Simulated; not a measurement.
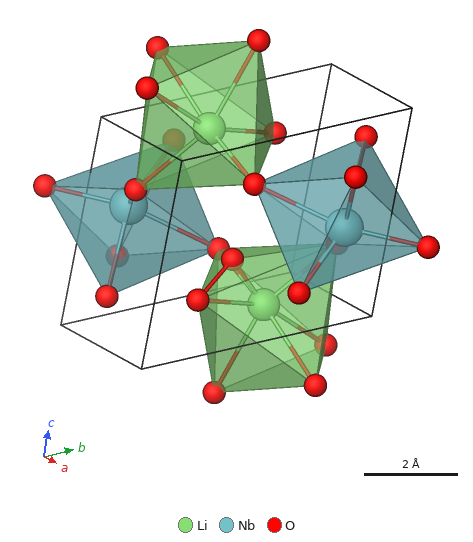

*The structure as given in the input (polyhedral view of the reduced cell, seen slightly off an axis; polyhedra are completed across the faces of the cell).*

Single-point calculation of Li2Nb2O7 (charge −2)

Li2Nb2O7 (defect cell, 11 atoms in the cell, total charge −2), computed with DFT PBE, scalar-relativistic, plane waves, PAW, PAW set soft_1, no spin polarisation.

The structure derives from an entry of the Crystallography Open Database. Figures and captions count atoms from 1; the log counts them from 0 in places.

### Input
```yaml
crystal:
  lattice:
    - [2.6226451508, 1.5141848838, 4.8178547354]
    - [-2.6226451508, 1.5141848838, 4.8178547354]
    - [0.0, -3.0283697676, 4.8178547354]
  atoms:
    - { symbol: Li, position: [0.3570271759, 0.3570271759, 0.3570271759] }
    - { symbol: Li, position: [0.6429728241, 0.6429728241, 0.6429728241] }
    - { symbol: Nb, position: [0.1441762408, 0.1441762408, 0.1441762408] }
    - { symbol: Nb, position: [0.8558237592, 0.8558237592, 0.8558237592] }
    - { symbol: O, position: [0.5625415215, 0.9559794344, 0.2132539458] }
    - { symbol: O, position: [0.2132539458, 0.5625415215, 0.9559794344] }
    - { symbol: O, position: [0.9559794344, 0.2132539458, 0.5625415215] }
    - { symbol: O, position: [0.4374584785, 0.0440205656, 0.7867460542] }
    - { symbol: O, position: [0.7867460542, 0.4374584785, 0.0440205656] }
    - { symbol: O, position: [0.0440205656, 0.7867460542, 0.4374584785] }
    - { symbol: O, position: [-0.4546840529, 1.4547081024, 0.3401034027] }
total_charge: -2
basis:
  ecutwfc: 420
kpoints:
  mp_grid: { grid: [6, 6, 6] }
hamiltonian:
  xc: pbe
  pseudopotentials: { kind: paw, paw: { folder: soft_1 } }
scf:
  occupations: { method: gaussian, width: 0.05 }
output:
  forces: true
  stress: true
  eigenvalues: true
  write_density: true
  write_potential: true
  elf: true
  volumetric_format: npy
```

Run on 4 threads of Intel Xeon (Granite Rapids), 32 GiB of memory available, shared host.

Run as:
```bash
dft run input.yaml --threads 4 --pin off --max-ram 8192MiB --backend cpu --events-out ev --progress --plain --runs-dir out
```

### What the program printed
```
Engine: dft, x86_64-unknown-linux-gnu
Pseudopotentials: kind: paw
Pseudopotential: Li, paw, valence charge 3, recommended cutoff 420 eV (normal), [file]
Pseudopotential: Nb, paw, valence charge 13, recommended cutoff 420 eV (normal), [file]
Pseudopotential: O, paw, valence charge 6, recommended cutoff 420 eV (normal), [file]
Functional definition: PBE
  parameter kappa = 0.804
  parameter beta = 0.06672455060314922
  exchange = pbe_x(kappa = kappa, mu = beta*pi^2/3)
  correlation = pbe_c(beta = beta)
Crystal: 11 atoms, lattice volume = 114.795 Å³
Basis set: ecut = 420 eV, 2237 PW (Γ), exchange–correlation on 80×80×80 points (8 copies of the dense FFT grid, shifted against one another)
Bands: 49, of which v1, the nominal top of the filled ones, is band 38 counted from 1 (37 counted from 0)
Symmetry: 1 space group operations
Space group: P1 (ITA 1), of the structure as read, at distance tolerance 4.9e-5 Å
k-points: 112 of 216 (time reversal used)
Non-local potential: Li, projectors of the file, l = 0: 3, l = 1: 2, l = 2: 1
Non-local potential: Nb, projectors of the file, l = 0: 3, l = 1: 2, l = 2: 2, l = 3: 1
Non-local potential: O, projectors of the file, l = 0: 2, l = 1: 2, l = 2: 1
PAW form: soft (Blöchl's): semilocal exchange-correlation on the pseudo side does not see the compensation charge
PAW one-centre angular grid: Li, 110 points (default); XC on 96 Gauss nodes
PAW one-centre angular grid: Nb, 590 points (default); XC on 64 Gauss nodes
PAW one-centre angular grid: O, 110 points (default); XC on 64 Gauss nodes
Initial density: superposition of atomic densities (chi_scale 0.1, normalization cell, long waves kept (reshape's long-wave potential 0.04 eV rms))
Initial wavefunctions: pseudopotential atomic-orbital guess
Functional: x = pbe(κ = 0.804, μ = 0.2195149727645171), c = pbe(β = 0.06672455060314922)
SCF iter   1: F=—  HF=-13469.480467 eV  |F-HF|=—  |Δ(HF+E_count)|=         —  Δρ=8.48e-2  dr2=7.82e0  ethr=3.10e-3  ⟨swp⟩=6.1  Hψ=22017  notcnv=0  defer=5
preconditioner: auto → Kerker (q_TF=auto, 2.547 Å⁻¹)  [metal: Δε(μ)=0.009 eV  Ē_g=12.632 eV  σ=0.050 eV  W_gap=0.11  n_scr=26 (ndim 8)  ℏωp=25.9 eV  f_vac=0.000  D(μ)=6.81/eV (n_scr^D=64)]
SCF iter   2: F=—  HF=-13468.302513 eV  |F-HF|=—  |Δ(HF+E_count)|=    1.18e0  Δρ=4.58e-2  dr2=2.65e0  ethr=3.10e-3  ⟨swp⟩=2.0  Hψ=10115  notcnv=0  defer=640
SCF iter   3: F=—  HF=-13467.823365 eV  |F-HF|=—  |Δ(HF+E_count)|=   4.79e-1  Δρ=8.50e-3  dr2=1.53e-1  ethr=3.10e-3  ⟨swp⟩=2.2  Hψ=8659  notcnv=0  defer=641
SCF iter   4: F=—  HF=-13467.794851 eV  |F-HF|=—  |Δ(HF+E_count)|=   2.85e-2  Δρ=2.67e-3  dr2=2.09e-2  ethr=2.01e-4  ⟨swp⟩=2.7  Hψ=7262  notcnv=0  defer=569
SCF iter   5: F=—  HF=-13467.791422 eV  |F-HF|=—  |Δ(HF+E_count)|=   3.43e-3  Δρ=1.14e-3  dr2=2.70e-3  ethr=2.75e-5  ⟨swp⟩=2.0  Hψ=7255  notcnv=0  defer=569
SCF iter   6: F=—  HF=-13467.791335 eV  |F-HF|=—  |Δ(HF+E_count)|=   8.64e-5  Δρ=5.14e-4  dr2=3.29e-4  ethr=3.55e-6  ⟨swp⟩=2.2  Hψ=7333  notcnv=0  defer=569
SCF iter   7: F=—  HF=-13467.791346 eV  |F-HF|=—  |Δ(HF+E_count)|=   1.10e-5  Δρ=1.78e-4  dr2=4.71e-5  ethr=4.32e-7  ⟨swp⟩=2.5  Hψ=8360  notcnv=0  defer=569
SCF iter   8: F=—  HF=-13467.791356 eV  |F-HF|=—  |Δ(HF+E_count)|=   9.94e-6  Δρ=5.20e-5  dr2=3.70e-6  ethr=6.19e-8  ⟨swp⟩=2.2  Hψ=7698  notcnv=0  defer=569
SCF iter   9: F=—  HF=-13467.791357 eV  |F-HF|=—  |Δ(HF+E_count)|=   5.84e-7  Δρ=1.63e-5  dr2=4.44e-7  ethr=4.87e-9  ⟨swp⟩=2.0  Hψ=7211  notcnv=0  defer=569
SCF iter  10: F=-13467.791357 eV  HF=-13467.791357 eV  |F-HF|=3.97e-9  |Δ(HF+E_count)|=   8.17e-8  Δρ=5.41e-6  dr2=5.32e-8  ethr=1.32e-10  ⟨swp⟩=15.2  Hψ=37854  notcnv=0
SCF 1 converged in 10 iterations: F = -13467.791357 eV  dr2 = 5.32e-8
  greatest PAW one-centre occupation: 1.000 electrons in one spin orbital (limit 2), on the Li atom at site 0 (counted from 0), in its partial waves of l = 0
```

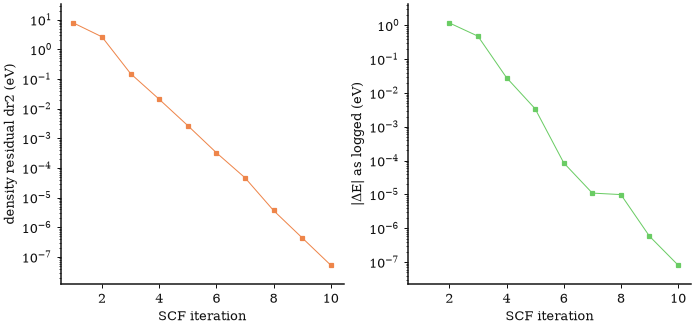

*Convergence of the self-consistent field: density residual dr2 and size of the energy change against the SCF iteration.*

The residual falls at every step.

```
SCF converged after 10 iterations
Free energy (F): -13467.791357 eV
Harris-Foulkes:  -13467.791357 eV  (|F-HF|=3.97e-9)
Internal energy: -13467.784393 eV  (E = F + TS)
E sigma→0 (E₀):  -13467.787875 eV
Entropy (-TS):   -0.006964 eV (-0.633 meV/atom)
Fermi energy:    11.417294 eV
--- Per-component energies (eV) ---
  E_band       = -498.551384
  E_kinetic    = 2014.300809
  E_local      = -4878.755065  (includes V_loc(G=0)·N_el)
  E_nonlocal   = 522.694585
  E_hartree    = 1758.597486
  E_xc         = -874.456718
  E_vxc        = -1095.143438  (∫ρ·V_xc dr)
  E_paw        = -7355.639428  (= ΣΔE_a)
  E_vpaw       = -578.849190  (= ΣTr[D̂ρ^β])
  E_aug_tail   = 0.006067  (compensation charges beyond the density's cutoff)
  E_ewald      = -4654.532128
  E_smearing   = -0.006964  (= −TS)
  E_closure    = -0.000000  (closes the sum)
  E_deformation_potential = -34.114195  (in the stress; not in F)
  Σ components = -13467.791357   (vs F -13467.791357, Δ=0.00e0)
--- Forces (eV/Å), atoms counted from 1 ---
  atom   1  Li    -1.45018270    -3.04708933    -7.14337681
  atom   2  Li    -0.11456758     0.15588983    -0.14859034
  atom   3  Nb     1.82167417     0.39796608     2.24180133
  atom   4  Nb    -0.74264550     0.50510122    -1.06120544
  atom   5  O     -0.48446353    -0.74932388     1.77023775
  atom   6  O      1.45308500     0.36751640     1.43509065
  atom   7  O     -0.36622462     0.54748757     1.53056829
  atom   8  O      1.08106158    -0.35654220    -1.28237174
  atom   9  O     -0.48287403     2.78323978    -2.65147205
  atom  10  O     -1.03326317    -1.52433352    -1.19898895
  atom  11  O      0.31844616     0.92008130     6.50832255
  max |Σ_I F_I| component: 4.58e-5 eV/Å
--- Stress (GPa, compression-positive) ---
       12.491412       3.575977       4.951974
        3.575976      13.224525       6.142502
        4.951973       6.142507      12.320720
  P = ⅓ Tr σ = 12.6789 GPa (126.789 kbar)
--- Band table (eV; the first three rows and the last of 112) ---
  k-point 0: bands = ["-46.0525", "-45.7391", "-36.9243", "-35.2531", "-22.6657", "-22.6399", "-22.2558", "-22.1271", "-22.0959", "-21.9081", "-13.1854", "-9.5641", "-8.8189", "-8.6568", "-8.3911", "-8.2992", "-6.2914", "1.6699", "2.1384", "2.2652", "3.5050", "3.6082", "3.9136", "3.9581", "4.1061", "4.6080", "5.0521", "5.2327", "5.3868", "5.7877", "6.1632", "6.3807", "6.4571", "6.5897", "6.7532", "8.2992", "8.7898", "11.3635", "11.7901", "12.1530", "12.2078", "12.2655", "12.3942", "14.0454", "14.1887", "15.3750", "15.5655", "15.7834", "16.1281"]
  k-point 1: bands = ["-46.0513", "-45.7404", "-36.9243", "-35.2531", "-22.6602", "-22.6427", "-22.2527", "-22.1363", "-22.0961", "-21.9068", "-13.1728", "-9.5159", "-8.8501", "-8.6962", "-8.4166", "-8.2653", "-6.2847", "1.6875", "2.1433", "2.2846", "3.3568", "3.6224", "3.7464", "4.1056", "4.2992", "4.6761", "4.7544", "5.1237", "5.7774", "5.8344", "6.0094", "6.3158", "6.3838", "6.5852", "6.8261", "8.2746", "8.8023", "11.2893", "11.7108", "11.9117", "12.2162", "12.4267", "12.5467", "13.7534", "14.7005", "15.3249", "15.4178", "15.9030", "16.1087"]
  k-point 2: bands = ["-46.0488", "-45.7429", "-36.9243", "-35.2531", "-22.6774", "-22.6137", "-22.2607", "-22.1677", "-22.0690", "-21.9107", "-13.1498", "-9.3701", "-8.8978", "-8.7585", "-8.5505", "-8.2087", "-6.2537", "1.7249", "2.1552", "2.3565", "3.2946", "3.4329", "3.5862", "4.0845", "4.4203", "4.7728", "4.9354", "5.0466", "5.5782", "5.9033", "6.0899", "6.3606", "6.4179", "6.5862", "6.6896", "8.2723", "8.7973", "11.2541", "11.5035", "11.6957", "12.1447", "12.5822", "12.7597", "13.6206", "14.8046", "15.1898", "15.6716", "16.0378", "16.3458"]
  k-point 111: bands = ["-46.0524", "-45.7392", "-36.9244", "-35.2532", "-22.6674", "-22.6417", "-22.2647", "-22.1253", "-22.0929", "-21.9040", "-13.1731", "-9.4202", "-8.8071", "-8.6914", "-8.5253", "-8.3048", "-6.2900", "1.7474", "2.1741", "2.6250", "3.4459", "3.5855", "3.7158", "4.1040", "4.2939", "4.4841", "4.9150", "5.0022", "5.0858", "5.6192", "5.9321", "6.3782", "6.3912", "6.5901", "6.8233", "8.4347", "8.7739", "11.4479", "11.7264", "12.2060", "12.3187", "12.3769", "12.4506", "13.9861", "15.3187", "15.5401", "15.6451", "15.8847", "15.9926"]
```

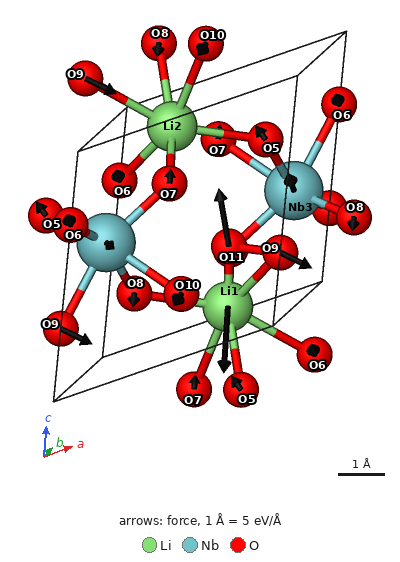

*Forces on the atoms as black arrows (ball-and-stick view of the reduced cell, seen slightly off an axis; bonded neighbours outside the cell are drawn too; atoms are numbered from 1 in the order of the input); the smallest are left out.*

The largest act on Li1 (7.90 eV/Å); O11 (6.58 eV/Å); O9 (3.87 eV/Å); Nb3 (2.92 eV/Å). The geometry is not a stationary point of this energy.

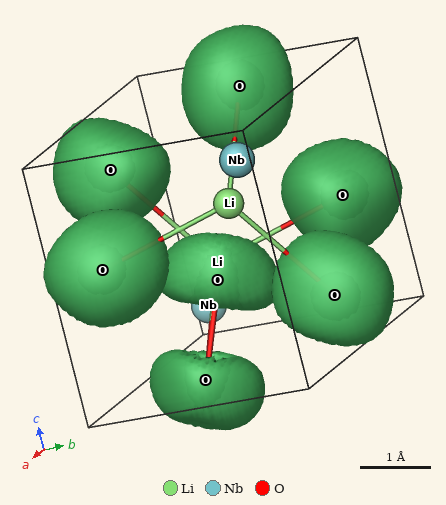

*Isosurface of the ELF at 0.7 (green), seen slightly off an axis. Only the valence region is drawn (cores and ρ < 0.01 e/Å³ removed). Sticks mark near contacts. The outline is the calculation cell.*

Values along the shortest contacts: Li–O (1.40 Å): the ELF is about 0.75 at the midpoint. O–O (1.45 Å): the ELF peaks at about 0.65 between the atoms. The fields are those of the smooth PAW valence density.

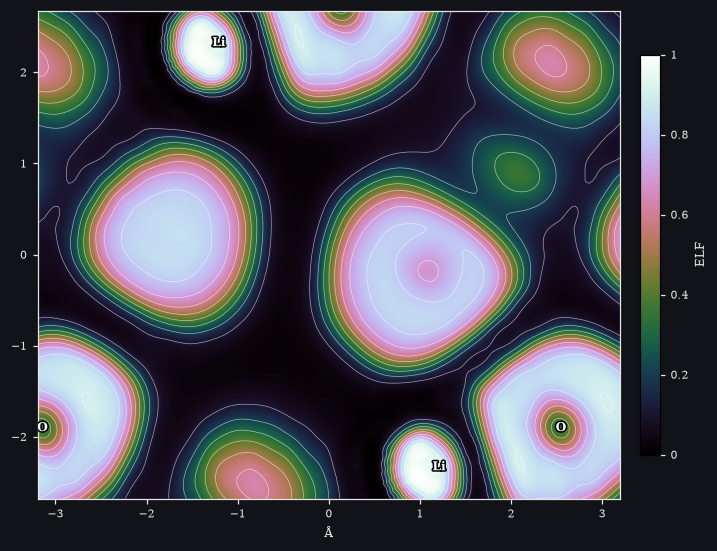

*ELF on the (001) plane of the calculation cell.*

Li–O (1.40 Å): the ELF is about 0.75 at the midpoint. The strong features right at Li lie inside the PAW spheres (semicore, d or f shells) and say nothing about bonding.

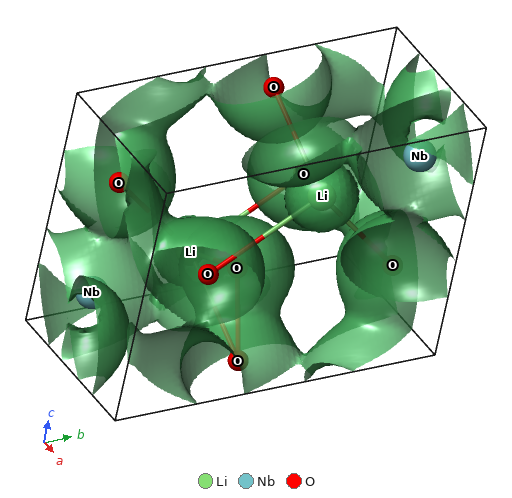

*Isosurface of the valence pseudo-density at 0.5 e/Å³ (green), seen slightly off an axis. Sticks mark near contacts. The outline is the calculation cell.*

At this value the density is joined into sheets; it holds about 80 % of the electrons treated as valence (semicore included). On the grid the lowest density along these lines, outside the cores, is 1.2 e/Å³ (Li–O, 1.40 Å), 1.8 e/Å³ (O–O, 1.45 Å), 1.1 e/Å³ (Nb–O, 1.89 Å) and 0.58 e/Å³ (Nb–O, 2.15 Å).

### Results in brief

- outcome: converged
- electrons treated: 76
- free energy: −13467.7914 eV
- Fermi energy: 11.417 eV
- gap on the k-point mesh: none (metallic)
- pressure: 12.68 GPa
- largest force (length of the vector): 7.900 eV/Å
- wall time: 11 s (CPU time 41 s)
- peak memory: 0.8 GiB
